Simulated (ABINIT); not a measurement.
# Beyond one shot: GaAs (F-43m)

Wanted: G0W0 and self-consistent gaps of GaAs (F-43m), with the cost of the cycles.

Method: PBE and many-body steps on it, plane waves, in ABINIT 10.8.3.

**What was measured.**

- Gap 1.51 eV: band-edge emission energy from PL (direct gap at Gamma); photoluminescence, 633 nm excitation; 77 K; bulk crystal (MBE GaAs matrix around a thin InAs wetting layer on semi-insulating GaAs (100)) (“Photoluminescence of InAs/GaAs quantum dots under direct two-photon excitation”, 2020, pmc:7331710).

- Gap 1.412 ± 0.01 eV: direct gap E0 at Gamma from ellipsometry; variable-angle spectroscopic ellipsometry, parametric critical-point fit; 300 K; bulk crystal (semi-insulating GaAs(001) reference substrate with native oxide) (“Evidence of valence band perturbations in GaAsN/GaAs(001): A combined variable-angle spectroscopic ellipsometry and modulated photoreflectance investigation”, 2008, arxiv:0805.2212).

- Gap 1.42 eV: band-edge photoluminescence emission energy of the GaAs substrate; time-integrated photoluminescence; 300 K; bulk crystal ((001) GaAs substrate beneath GaBiAs epilayers) (“Investigation of the anisotropic electron g factor as a probe of the electronic structure of GaBixAs1-x/GaAs epilayers”, 2014, arxiv:1409.8467).

- Gap 1.418 ± 0.005 eV: direct gap E0 at Gamma from PR; modulated photoreflectance, low-field lineshape fit; 300 K; bulk crystal (semi-insulating GaAs(001) reference substrate) (“Evidence of valence band perturbations in GaAsN/GaAs(001): A combined variable-angle spectroscopic ellipsometry and modulated photoreflectance investigation”, 2008, arxiv:0805.2212).

Most raw output is cut from this account.

## (1) Set-up

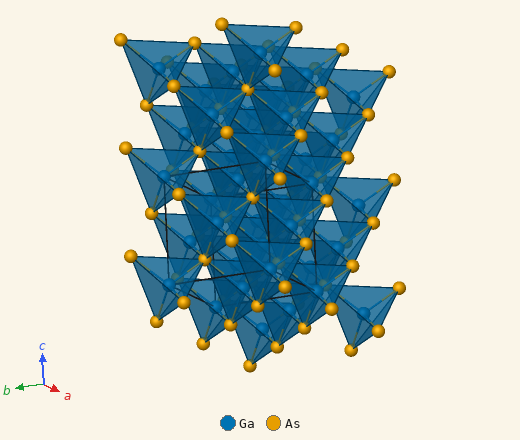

The starting structure, seen from a free direction (gallium blue, arsenic orange). 2×1×2 cells are drawn. This picture shows the conventional cell, with its axes. Some periodic images of atoms are drawn too.

The cell and positions come from the Crystallography Open Database and are kept as given unless a step says otherwise.

## (2) Empty states on the mesh, 4×4×4 mesh, 103 bands

This step: ABINIT 10.8.3; DFT, PBE, plane waves, norm-conserving pseudopotentials.

The sums over transitions need many empty states on a uniform mesh; this step solves for them.

run.abi

```
acell 3*1.0 Angstrom
rprim 
  0.000000000000 2.826850000000 2.826850000000
  2.826850000000 0.000000000000 2.826850000000
  2.826850000000 2.826850000000 -0.000000000000
ntypat 2
znucl 31 33
natom 2
typat 1 2
xred 
  0.000000000000 0.000000000000 0.000000000000
  0.250000000000 0.250000000000 0.250000000000
pp_dirpath "pseudos"
pseudos "Ga.upf, As.upf"
ecut 45
ngkpt 4 4 4
nshiftk 1
shiftk 0 0 0
kptopt 1
chksymbreak 0
iscf -2
irdden 1
istwfk *1
nband 103
nbdbuf 8
tolwfr 1e-09
nstep 60
prtvol 0
indata_prefix "in"
outdata_prefix "out"
tmpdata_prefix "tmp"
```

Launch:

```sh
> OMP_NUM_THREADS=1 mpirun -n 4 abinit run.abi > log
```

Run time: 26 s. Hardware: 4 MPI ranks of Intel Xeon Platinum 8488C (Sapphire Rapids), shared host; peak memory 0.38 GiB.

Numbers from this step:

* gap: 0.5078 eV
* k of the valence top: 0, 0, 0
* k of the conduction bottom: 0, 0, 0
* least direct gap: 0.5078 eV
* k points computed: 8
* lowest point of the top converged band, above the valence top: 70.7099 eV

On this mesh the gap is 0.508 eV.

The density comes from a self-consistent run that is not shown.

## (3) Screening, 4×4×4 mesh, 95 bands, screening to 136.1 eV

The RPA dielectric matrix is built and inverted for each q.

This step: RPA screening on PBE, plane waves, norm-conserving pseudopotentials.

run.abi, as its differences from that of step 2:

```diff
@@ -20,10 +20,11 @@
 chksymbreak 0
-iscf -2
-irdden 1
 istwfk *1
-nband 103
-nbdbuf 8
-tolwfr 1e-09
-nstep 60
-prtvol 0
+occopt 1
+irdwfk 1
+optdriver 3
+nband 95
+ecuteps 5
+inclvkb 2
+awtr 1
+symchi 1
 indata_prefix "in"
```

Run time: 38 s. Hardware: 4 MPI ranks; peak memory 1.1 GiB; 2.5 min of CPU time.

Numbers from this step:

| Item | Value |
| --- | --- |
| ε∞ with local fields, on this mesh, along the program's q direction | 140.4 |
| the same without local fields | 149.6 |
| plasma frequency | 36.65 eV |
| plane waves in the screening matrix | 169 |

Local fields lower ε∞ by 6 %. The value itself is an artefact of the mesh, where one narrow direct gap carries too much weight.

## (4) G0W0

The self-energy is evaluated for the states that the input lists, and the levels follow from it, in one-shot runs by the linearised quasiparticle equation.

This step: G0W0 on PBE, plane waves, norm-conserving pseudopotentials.

run.abi, as its differences from that of step 3:

```diff
@@ -23,8 +23,15 @@
 irdwfk 1
-optdriver 3
+optdriver 4
 nband 95
+gwcalctyp 0
+ecutsigx 45
+symsigma 1
+nkptgw 1
+kptgw 
+  0.0000000000 0.0000000000 0.0000000000
+bdgw 
+  20 26
 ecuteps 5
-inclvkb 2
-awtr 1
-symchi 1
+irdscr 1
+ppmodel 1
 indata_prefix "in"
```

The job ended after 5.4 s (4 MPI ranks; peak memory 0.78 GiB).

Numbers from this step:

* G0W0 gap on the points computed: 1.150 eV
* starting gap on the mesh: 0.5078 eV
* k of the valence top: 0, 0, 0
* k of the conduction bottom: 0, 0, 0
* Z at the valence top: 0.798
* Z at the conduction bottom: 0.802
* least direct G0W0 gap on the computed points: 1.150 eV

The gap on the mesh goes from 0.51 eV to 1.15 eV, a correction of +0.64 eV.

## (5) Self-consistent COHSEX, cycle 1

This step: self-consistent COHSEX on PBE, plane waves, norm-conserving pseudopotentials.

run.abi, as its differences from that of step 4:

```diff
@@ -25,13 +25,27 @@
 nband 95
-gwcalctyp 0
+gwcalctyp 27
 ecutsigx 45
-symsigma 1
-nkptgw 1
+symsigma 0
+nkptgw 8
 kptgw 
   0.0000000000 0.0000000000 0.0000000000
+  0.2500000000 0.0000000000 0.0000000000
+  0.5000000000 0.0000000000 0.0000000000
+  0.2500000000 0.2500000000 0.0000000000
+  0.5000000000 0.2500000000 0.0000000000
+  -0.2500000000 0.2500000000 0.0000000000
+  0.5000000000 0.5000000000 0.0000000000
+  -0.2500000000 0.5000000000 0.2500000000
 bdgw 
-  20 26
+  20 32
+  20 32
+  20 32
+  20 32
+  20 32
+  20 32
+  20 32
+  20 32
 ecuteps 5
 irdscr 1
-ppmodel 1
+rhoqpmix 0.3
 indata_prefix "in"
```

Wall time 82 s (4 MPI ranks); peak memory 1.4 GiB; 5.5 min of CPU time.

Numbers from this step:

```yaml
quasiparticle_gap_on_the_mesh: 1.418 eV
gap_of_the_density_functional_on_the_mesh: 0.5078 eV
k_of_the_valence_top: 0, 0, 0
k_of_the_conduction_bottom: 0, 0, 0
z_at_the_valence_top: 1
z_at_the_conduction_bottom: 1
least_direct_quasiparticle_gap_on_the_computed_points: 1.418 eV
```

Against G0W0 in ABINIT (4×4×4 mesh, 95 bands, screening to 136.1 eV, Godby-Needs plasmon pole), the gap moves by +0.268 eV.

## (6) Screening, 4×4×4 mesh, 95 bands, screening to 136.1 eV

This step: RPA screening on PBE, plane waves, norm-conserving pseudopotentials.

run.abi

```
acell 3*1.0 Angstrom
rprim 
  0.000000000000 2.826850000000 2.826850000000
  2.826850000000 0.000000000000 2.826850000000
  2.826850000000 2.826850000000 -0.000000000000
ntypat 2
znucl 31 33
natom 2
typat 1 2
xred 
  0.000000000000 0.000000000000 0.000000000000
  0.250000000000 0.250000000000 0.250000000000
pp_dirpath "pseudos"
pseudos "Ga.upf, As.upf"
ecut 45
ngkpt 4 4 4
nshiftk 1
shiftk 0 0 0
kptopt 1
chksymbreak 0
istwfk *1
occopt 1
irdwfk 1
optdriver 3
nband 95
ecuteps 5
inclvkb 2
awtr 1
symchi 1
gwcalctyp 27
nfreqre 1
nfreqim 0
mbpt_sciss 1.014 eV
nqptdm 1
qptdm 
  0 0 0
indata_prefix "in"
outdata_prefix "out"
tmpdata_prefix "tmp"
```

Wall time 8.1 s (4 MPI ranks); peak memory 0.87 GiB; 31 s of CPU time.

Numbers from this step:

- ε∞ with local fields, on this mesh, along the program's q direction: 57.90
- the same without local fields: 60.14
- plasma frequency: 36.65 eV
- plane waves in the screening matrix: 169

This screening uses the functional's bands under a rigid shift, the mean opening of the cycle before.

## (7) Screening, 4×4×4 mesh, 95 bands, screening to 136.1 eV

This step: RPA screening on PBE from quasiparticle energies and orbitals, plane waves, norm-conserving pseudopotentials.

run.abi, as its differences from that of step 6:

```diff
@@ -32,6 +32,12 @@
 nfreqim 0
-mbpt_sciss 1.014 eV
-nqptdm 1
+irdqps 1
+nqptdm 7
 qptdm 
-  0 0 0
+  0.2500000000 0.0000000000 0.0000000000
+  0.5000000000 0.0000000000 0.0000000000
+  0.2500000000 0.2500000000 0.0000000000
+  0.5000000000 0.2500000000 0.0000000000
+  -0.2500000000 0.2500000000 0.0000000000
+  0.5000000000 0.5000000000 0.0000000000
+  -0.2500000000 0.5000000000 0.2500000000
 indata_prefix "in"
```

mrgscr.stdin

```
2
merged
q0_SCR
out_SCR
1
```

Launch:

```sh
> OMP_NUM_THREADS=1 mpirun -n 4 abinit run.abi > log; mrgscr < mrgscr.stdin
```

It took 32 s on 4 MPI ranks; peak memory 1.1 GiB.

This step gave:

```
plasma frequency                    : 36.65 eV
plane waves in the screening matrix : 169
```

This screening reads the quasiparticle levels of the cycle before.

## (8) Self-consistent COHSEX, cycle 2

The corrected levels of the last cycle go back in.

This step: self-consistent COHSEX on PBE, plane waves, norm-conserving pseudopotentials.

run.abi, as its differences from that of step 7:

```diff
@@ -23,14 +23,10 @@
 irdwfk 1
-optdriver 3
+optdriver 4
 nband 95
-ecuteps 5
-inclvkb 2
-awtr 1
-symchi 1
 gwcalctyp 27
-nfreqre 1
-nfreqim 0
-irdqps 1
-nqptdm 7
-qptdm 
+ecutsigx 45
+symsigma 0
+nkptgw 8
+kptgw 
+  0.0000000000 0.0000000000 0.0000000000
   0.2500000000 0.0000000000 0.0000000000
@@ -42,2 +38,15 @@
   -0.2500000000 0.5000000000 0.2500000000
+bdgw 
+  20 32
+  20 32
+  20 32
+  20 32
+  20 32
+  20 32
+  20 32
+  20 32
+ecuteps 5
+irdscr 1
+irdqps 1
+rhoqpmix 0.3
 indata_prefix "in"
```

Launch:

```sh
> OMP_NUM_THREADS=1 mpirun -n 4 abinit run.abi > log
```

Wall time 79 s (4 MPI ranks); peak memory 1.4 GiB; 5.3 min of CPU time.

This step gave:

```
quasiparticle gap on the mesh                         : 1.604 eV
gap of the density functional on the mesh             : 0.5078 eV
k of the valence top                                  : 0, 0, 0
k of the conduction bottom                            : 0, 0, 0
least direct quasiparticle gap on the computed points : 1.604 eV
```

Against the cycle before, the gap moves by +0.186 eV.

## (9) Screening, 4×4×4 mesh, 95 bands, screening to 136.1 eV

This step: RPA screening on PBE, plane waves, norm-conserving pseudopotentials.

run.abi

```
acell 3*1.0 Angstrom
rprim 
  0.000000000000 2.826850000000 2.826850000000
  2.826850000000 0.000000000000 2.826850000000
  2.826850000000 2.826850000000 -0.000000000000
ntypat 2
znucl 31 33
natom 2
typat 1 2
xred 
  0.000000000000 0.000000000000 0.000000000000
  0.250000000000 0.250000000000 0.250000000000
pp_dirpath "pseudos"
pseudos "Ga.upf, As.upf"
ecut 45
ngkpt 4 4 4
nshiftk 1
shiftk 0 0 0
kptopt 1
chksymbreak 0
istwfk *1
occopt 1
irdwfk 1
optdriver 3
nband 95
ecuteps 5
inclvkb 2
awtr 1
symchi 1
gwcalctyp 27
nfreqre 1
nfreqim 0
mbpt_sciss 1.208 eV
nqptdm 1
qptdm 
  0 0 0
indata_prefix "in"
outdata_prefix "out"
tmpdata_prefix "tmp"
```

Run time: 7.6 s. Hardware: 4 MPI ranks; peak memory 0.94 GiB; 29 s of CPU time.

Numbers from this step:

| Quantity | Value |
| --- | --- |
| ε∞ with local fields, on this mesh, along the program's q direction | 52.65 |
| the same without local fields | 54.61 |
| plasma frequency | 36.65 eV |
| plane waves in the screening matrix | 169 |

This screening uses the functional's bands under a rigid shift, the mean opening of the cycle before.

## (10) Screening, 4×4×4 mesh, 95 bands, screening to 136.1 eV

This step: RPA screening on PBE from quasiparticle energies and orbitals, plane waves, norm-conserving pseudopotentials.

run.abi, as its differences from that of step 9:

```diff
@@ -32,6 +32,12 @@
 nfreqim 0
-mbpt_sciss 1.208 eV
-nqptdm 1
+irdqps 1
+nqptdm 7
 qptdm 
-  0 0 0
+  0.2500000000 0.0000000000 0.0000000000
+  0.5000000000 0.0000000000 0.0000000000
+  0.2500000000 0.2500000000 0.0000000000
+  0.5000000000 0.2500000000 0.0000000000
+  -0.2500000000 0.2500000000 0.0000000000
+  0.5000000000 0.5000000000 0.0000000000
+  -0.2500000000 0.5000000000 0.2500000000
 indata_prefix "in"
```

mrgscr.stdin is that of step 7.

Launch:

```sh
> OMP_NUM_THREADS=1 mpirun -n 4 abinit run.abi > log; mrgscr < mrgscr.stdin
```

Wall time 32 s (4 MPI ranks); peak memory 1.1 GiB.

Numbers from this step:

- plasma frequency: 36.65 eV
- plane waves in the screening matrix: 169

This screening reads the quasiparticle levels of the cycle before.

## (11) Self-consistent COHSEX, cycle 3

This step: self-consistent COHSEX on PBE, plane waves, norm-conserving pseudopotentials.

run.abi, as its differences from that of step 10:

```diff
@@ -23,14 +23,10 @@
 irdwfk 1
-optdriver 3
+optdriver 4
 nband 95
-ecuteps 5
-inclvkb 2
-awtr 1
-symchi 1
 gwcalctyp 27
-nfreqre 1
-nfreqim 0
-irdqps 1
-nqptdm 7
-qptdm 
+ecutsigx 45
+symsigma 0
+nkptgw 8
+kptgw 
+  0.0000000000 0.0000000000 0.0000000000
   0.2500000000 0.0000000000 0.0000000000
@@ -42,2 +38,15 @@
   -0.2500000000 0.5000000000 0.2500000000
+bdgw 
+  20 32
+  20 32
+  20 32
+  20 32
+  20 32
+  20 32
+  20 32
+  20 32
+ecuteps 5
+irdscr 1
+irdqps 1
+rhoqpmix 0.3
 indata_prefix "in"
```

Launch:

```sh
> OMP_NUM_THREADS=1 mpirun -n 4 abinit run.abi > log
```

Elapsed: 79 s, on 4 MPI ranks; peak memory 1.4 GiB.

This step gave:

```
quasiparticle gap on the mesh                         : 1.629 eV
gap of the density functional on the mesh             : 0.5078 eV
k of the valence top                                  : 0, 0, 0
k of the conduction bottom                            : 0, 0, 0
least direct quasiparticle gap on the computed points : 1.629 eV
```

Against the cycle before, the gap moves by +0.025 eV.

## (12) Screening, 4×4×4 mesh, 95 bands, screening to 136.1 eV

This step: RPA screening on PBE, plane waves, norm-conserving pseudopotentials.

run.abi

```
acell 3*1.0 Angstrom
rprim 
  0.000000000000 2.826850000000 2.826850000000
  2.826850000000 0.000000000000 2.826850000000
  2.826850000000 2.826850000000 -0.000000000000
ntypat 2
znucl 31 33
natom 2
typat 1 2
xred 
  0.000000000000 0.000000000000 0.000000000000
  0.250000000000 0.250000000000 0.250000000000
pp_dirpath "pseudos"
pseudos "Ga.upf, As.upf"
ecut 45
ngkpt 4 4 4
nshiftk 1
shiftk 0 0 0
kptopt 1
chksymbreak 0
istwfk *1
occopt 1
irdwfk 1
optdriver 3
nband 95
ecuteps 5
inclvkb 2
awtr 1
symchi 1
gwcalctyp 27
nfreqre 1
nfreqim 0
mbpt_sciss 1.235 eV
nqptdm 1
qptdm 
  0 0 0
indata_prefix "in"
outdata_prefix "out"
tmpdata_prefix "tmp"
```

Elapsed: 7.6 s, on 4 MPI ranks; peak memory 0.96 GiB.

This step gave:

- ε∞ with local fields, on this mesh, along the program's q direction: 52.00
- the same without local fields: 53.93
- plasma frequency: 36.65 eV
- plane waves in the screening matrix: 169

This screening uses the functional's bands under a rigid shift, the mean opening of the cycle before.

## (13) Screening, 4×4×4 mesh, 95 bands, screening to 136.1 eV

This step: RPA screening on PBE from quasiparticle energies and orbitals, plane waves, norm-conserving pseudopotentials.

run.abi, as its differences from that of step 12:

```diff
@@ -32,6 +32,12 @@
 nfreqim 0
-mbpt_sciss 1.235 eV
-nqptdm 1
+irdqps 1
+nqptdm 7
 qptdm 
-  0 0 0
+  0.2500000000 0.0000000000 0.0000000000
+  0.5000000000 0.0000000000 0.0000000000
+  0.2500000000 0.2500000000 0.0000000000
+  0.5000000000 0.2500000000 0.0000000000
+  -0.2500000000 0.2500000000 0.0000000000
+  0.5000000000 0.5000000000 0.0000000000
+  -0.2500000000 0.5000000000 0.2500000000
 indata_prefix "in"
```

mrgscr.stdin is that of step 10.

Launch:

```sh
> OMP_NUM_THREADS=1 mpirun -n 4 abinit run.abi > log; mrgscr < mrgscr.stdin
```

The job ended after 32 s (4 MPI ranks; peak memory 1.1 GiB; 2.1 min of CPU time).

Numbers from this step:

| Quantity | Value |
| --- | --- |
| plasma frequency | 36.65 eV |
| plane waves in the screening matrix | 169 |

This screening reads the quasiparticle levels of the cycle before.

## (14) Self-consistent COHSEX, cycle 4

This step: self-consistent COHSEX on PBE, plane waves, norm-conserving pseudopotentials.

run.abi, as its differences from that of step 13:

```diff
@@ -23,14 +23,10 @@
 irdwfk 1
-optdriver 3
+optdriver 4
 nband 95
-ecuteps 5
-inclvkb 2
-awtr 1
-symchi 1
 gwcalctyp 27
-nfreqre 1
-nfreqim 0
-irdqps 1
-nqptdm 7
-qptdm 
+ecutsigx 45
+symsigma 0
+nkptgw 8
+kptgw 
+  0.0000000000 0.0000000000 0.0000000000
   0.2500000000 0.0000000000 0.0000000000
@@ -42,2 +38,15 @@
   -0.2500000000 0.5000000000 0.2500000000
+bdgw 
+  20 32
+  20 32
+  20 32
+  20 32
+  20 32
+  20 32
+  20 32
+  20 32
+ecuteps 5
+irdscr 1
+irdqps 1
+rhoqpmix 0.3
 indata_prefix "in"
```

Launch:

```sh
> OMP_NUM_THREADS=1 mpirun -n 4 abinit run.abi > log
```

It took 77 s on 4 MPI ranks; peak memory 1.4 GiB.

Numbers from this step:

```yaml
quasiparticle_gap_on_the_mesh: 1.618 eV
gap_of_the_density_functional_on_the_mesh: 0.5078 eV
k_of_the_valence_top: 0, 0, 0
k_of_the_conduction_bottom: 0, 0, 0
least_direct_quasiparticle_gap_on_the_computed_points: 1.618 eV
```

Against the cycle before, the gap moves by −0.011 eV.

(Part 1 of 2 ends here.)

[Paths, hosts, dates, memory and timing lines, banners, echoed tables and standing remarks are left out of the program output.]

[Logs are printed without paths, hosts, clocks, repeated set-up lines and the standing remarks that a program may print on its own settings, such as how far it seeks lower states.]

[Runs of the session that timed out or met a known fault of the program may be left out.]

[Hosts, paths, dates, database ids (printed as entryN), source tags and the programs' standing remarks are cut or masked in the printed files.]

[G0W0 gaps are taken among the corrected bands and points alone; a level outside them can change the order at an edge.]

[Where the unnamed code stands beside ABINIT at settings called matched, ABINIT's density can come from a denser mesh and the files from another edition; pairs whose starting gaps differed by over 0.03 eV were left out, so agreement reads better than it is.]
